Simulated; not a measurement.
ZrTiN$_{2}$: single-point calculation

ZrTiN$_{2}$ (P4/mmm, 4 atoms in the cell), computed with DFT, PBE, plane waves, PAW, no spin polarisation.

The structure was made by a generator, so it may or may not be a known phase. Figures and captions count atoms from 1; the log counts them from 0 in places.

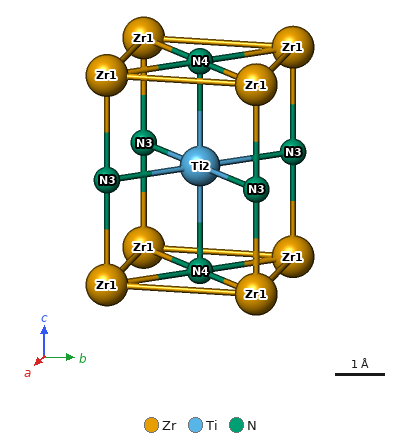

*The input geometry (ball-and-stick view of the cell of the calculation, seen slightly off an axis; atoms are numbered from 1 in the order of the input). An atom can appear more than once, as a periodic image.*

**The input**
```yaml
crystal:
  lattice:
    - [3.1506574822, 0.0, 0.0]
    - [0.0, 3.1506574822, 0.0]
    - [0.0, 0.0, 4.4350235502]
  atoms:
    - { symbol: Zr, position: [0.0, 0.0, 0.0] }
    - { symbol: Ti, position: [0.5, 0.5, 0.5] }
    - { symbol: "N", position: [0.0, 0.0, 0.5] }
    - { symbol: "N", position: [0.5, 0.5, 0.0] }
basis:
  ecutwfc: "550 eV"
kpoints:
  mp_grid: { grid: [14, 14, 10] }
hamiltonian:
  xc: pbe
scf:
  occupations: { method: gaussian, width: 0.1 }
output:
  forces: true
  eigenvalues: true
  stress: true
```

Hardware: 1 thread of AMD EPYC (Zen 5), 32 GiB of memory available, shared host.

Launched with:
```bash
dft run input.yaml --threads 1 --pin off --max-ram 2560MiB --backend cpu --events-out ev --progress --plain --runs-dir out
```

**The program's output**
```
Engine: dft, x86_64-unknown-linux-gnu
Pseudopotentials: kind: paw
Pseudopotential: Zr, paw, valence charge 12, recommended cutoff 420 eV (normal), Zr.paw
Pseudopotential: Ti, paw, valence charge 12, recommended cutoff 420 eV (normal), Ti.paw
Pseudopotential: N, paw, valence charge 5, recommended cutoff 420 eV (normal), N.paw
Functional definition: PBE
  parameter kappa = 0.804
  parameter beta = 0.06672455060314922
  exchange = pbe_x(kappa = kappa, mu = beta*pi^2/3)
  correlation = pbe_c(beta = beta)
Crystal: 4 atoms, lattice volume = 44.025 Å³
Basis set: ecut = 550 eV, 1273 PW (Γ), exchange–correlation on 50×50×72 points (8 copies of the dense FFT grid, shifted against one another)
Bands: 21, of which v1, the nominal top of the filled ones, is band 17 counted from 1 (16 counted from 0)
Symmetry: 16 space group operations
Space group: P4/mmm (ITA 123), of the structure as read, at distance tolerance 3.5e-5 Å
k-points: 216 of 1960
Non-local potential: Zr, projectors of the file, l = 0: 3, l = 1: 2, l = 2: 2, l = 3: 2
Non-local potential: Ti, projectors of the file, l = 0: 3, l = 1: 2, l = 2: 3, l = 3: 1
Non-local potential: N, projectors of the file, l = 0: 2, l = 1: 2, l = 2: 1
PAW form: soft (Blöchl's): semilocal exchange-correlation on the pseudo side does not see the compensation charge
PAW one-centre angular grid: Zr, 590 points (default); XC on 64 Gauss nodes
PAW one-centre angular grid: Ti, 590 points (default); XC on 64 Gauss nodes
PAW one-centre angular grid: N, 110 points (default); XC on 64 Gauss nodes
Initial density: superposition of atomic densities (neutral atoms: chi_scale 0, normalization atom), corrected by the library's trained network
Initial wavefunctions: pseudopotential atomic-orbital guess
Functional: x = pbe(κ = 0.804, μ = 0.2195149727645171), c = pbe(β = 0.06672455060314922)
SCF iter   1: F=—  HF=-7458.139312 eV  |F-HF|=—  |Δ(HF+E_count)|=         —  Δρ=4.01e-3  dr2=1.58e-2  ethr=1.77e-3  ⟨swp⟩=4.6  Hψ=19293  notcnv=0
preconditioner: auto → Kerker (q_TF=auto, 2.613 Å⁻¹)  [metal: Δε(μ)=0.026 eV  Ē_g=8.327 eV  σ=0.100 eV  W_gap=0.15  n_scr=14 (ndim 8)  ℏωp=23.7 eV  f_vac=0.000  D(μ)=1.61/eV (n_scr^D=14)]
SCF iter   2: F=—  HF=-7458.137126 eV  |F-HF|=—  |Δ(HF+E_count)|=   2.19e-3  Δρ=1.84e-3  dr2=3.97e-3  ethr=4.63e-5  ⟨swp⟩=1.0  Hψ=6266  notcnv=0
SCF iter   3: F=—  HF=-7458.136616 eV  |F-HF|=—  |Δ(HF+E_count)|=   5.10e-4  Δρ=3.52e-4  dr2=8.92e-5  ethr=1.17e-5  ⟨swp⟩=1.9  Hψ=4961  notcnv=0
SCF iter   4: F=—  HF=-7458.136611 eV  |F-HF|=—  |Δ(HF+E_count)|=   5.23e-6  Δρ=9.68e-5  dr2=8.15e-6  ethr=2.62e-7  ⟨swp⟩=2.1  Hψ=7621  notcnv=0
SCF iter   5: F=—  HF=-7458.136609 eV  |F-HF|=—  |Δ(HF+E_count)|=   1.84e-6  Δρ=2.72e-5  dr2=3.35e-7  ethr=2.40e-8  ⟨swp⟩=2.1  Hψ=6128  notcnv=0
SCF iter   6: F=-7458.136609 eV  HF=-7458.136609 eV  |F-HF|=1.51e-8  |Δ(HF+E_count)|=   3.66e-8  Δρ=8.02e-6  dr2=2.70e-8  ethr=2.94e-10  ⟨swp⟩=5.5  Hψ=17735  notcnv=0
SCF 1 converged in 6 iterations: F = -7458.136609 eV  dr2 = 2.70e-8
  greatest PAW one-centre occupation: 0.999 electrons in one spin orbital (limit 2), on the Ti atom at site 1 (counted from 0), in its partial waves of l = 0
```

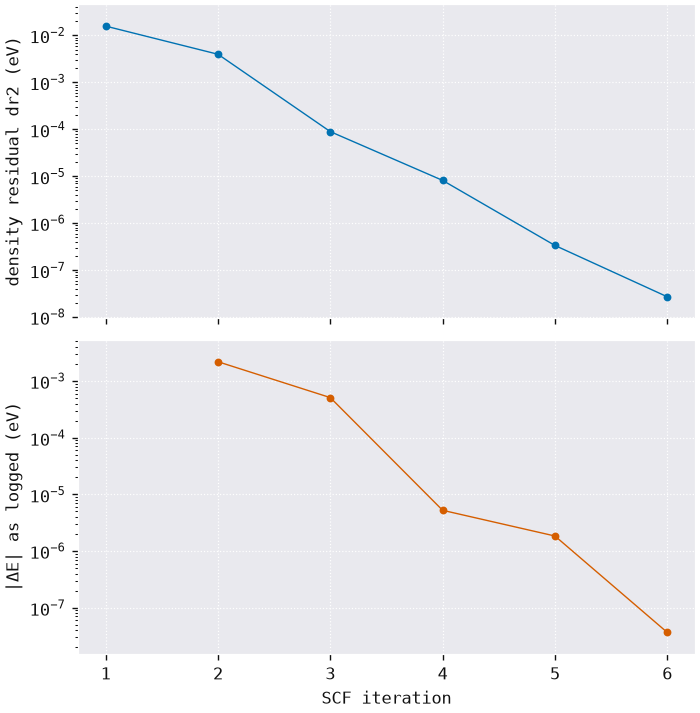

*Convergence of the self-consistent field: density residual dr2 and size of the energy change against the SCF iteration.*

The residual falls at every step.

```
SCF converged after 6 iterations
Free energy (F): -7458.136609 eV
Harris-Foulkes:  -7458.136609 eV  (|F-HF|=1.51e-8)
Internal energy: -7458.128335 eV  (E = F + TS)
E sigma→0 (E₀):  -7458.132472 eV
Entropy (-TS):   -0.008274 eV (-2.069 meV/atom)
Fermi energy:    17.004424 eV
--- Per-component energies (eV) ---
  E_band       = -128.248429
  E_kinetic    = 872.863990
  E_local      = -1455.786500  (includes V_loc(G=0)·N_el)
  E_nonlocal   = 175.026639
  E_hartree    = 519.077630
  E_xc         = -383.679227
  E_vxc        = -471.632232  (∫ρ·V_xc dr)
  E_paw        = -4254.416150  (= ΣΔE_a)
  E_vpaw       = -286.876408  (= ΣTr[D̂ρ^β])
  E_aug_tail   = 0.000045  (compensation charges beyond the density's cutoff)
  E_ewald      = -2931.214763
  E_smearing   = -0.008274  (= −TS)
  E_closure    = 0.000000  (closes the sum)
  Σ components = -7458.136609   (vs F -7458.136609, Δ=0.00e0)
--- Forces (eV/Å), atoms counted from 1 ---
  atom   1  Zr    -0.00000000     0.00000000     0.00000000
  atom   2  Ti     0.00000000    -0.00000000     0.00000000
  atom   3  N     -0.00000000     0.00000000     0.00000000
  atom   4  N      0.00000000     0.00000000     0.00000000
  max |Σ_I F_I| component: 4.16e-29 eV/Å
--- Stress (GPa, compression-positive) ---
       -0.039961       0.000000       0.000000
        0.000000      -0.039961       0.000000
        0.000000       0.000000      -0.043814
  P = ⅓ Tr σ = -0.0412 GPa (-0.412 kbar)
--- Band table (eV; the first three rows and the last of 216) ---
  k-point 0: bands = ["-40.9114", "-32.2298", "-17.1911", "-17.1035", "-17.1035", "-10.4449", "-10.0967", "-10.0967", "0.5374", "1.4073", "11.9914", "13.8420", "13.8868", "13.8868", "14.6704", "14.6704", "14.7518", "16.5033", "16.5033", "16.5614", "17.6662"]
  k-point 1: bands = ["-40.9113", "-32.2298", "-17.1910", "-17.1034", "-17.1034", "-10.4570", "-10.0968", "-10.0968", "0.6014", "1.4424", "11.8634", "13.8654", "13.8654", "13.8908", "14.2562", "14.5388", "14.5388", "16.4707", "16.7102", "16.7102", "17.6803"]
  k-point 2: bands = ["-40.9112", "-32.2299", "-17.1909", "-17.1030", "-17.1030", "-10.4882", "-10.0972", "-10.0972", "0.7712", "1.5392", "11.5487", "13.2692", "13.8097", "13.8097", "14.0350", "14.2751", "14.2751", "16.2202", "17.1843", "17.1843", "17.7183"]
  k-point 215: bands = ["-40.8771", "-32.0943", "-17.2638", "-17.2638", "-17.1554", "-10.7086", "-10.7086", "-10.3947", "1.4472", "2.4802", "11.4250", "11.4250", "11.7051", "11.7291", "12.6917", "12.6917", "17.5378", "17.5378", "18.7090", "18.7090", "18.8888"]
```

**Key numbers**

```tsv
quantity	value
outcome	converged
space group (tolerance 0.01 Å)	P4/mmm (123)
electrons treated	34
free energy	−7458.1366 eV
Fermi energy	17.004 eV
gap on the k-point mesh	none (metallic)
pressure	−0.04 GPa
largest force (length of the vector)	under 0.001 eV/Å
wall time	5.3 s
peak memory	0.59 GiB
```

**Notes**

Settings chosen away from the usual ones: basis.ecutwfc set to 550 eV (from 420).
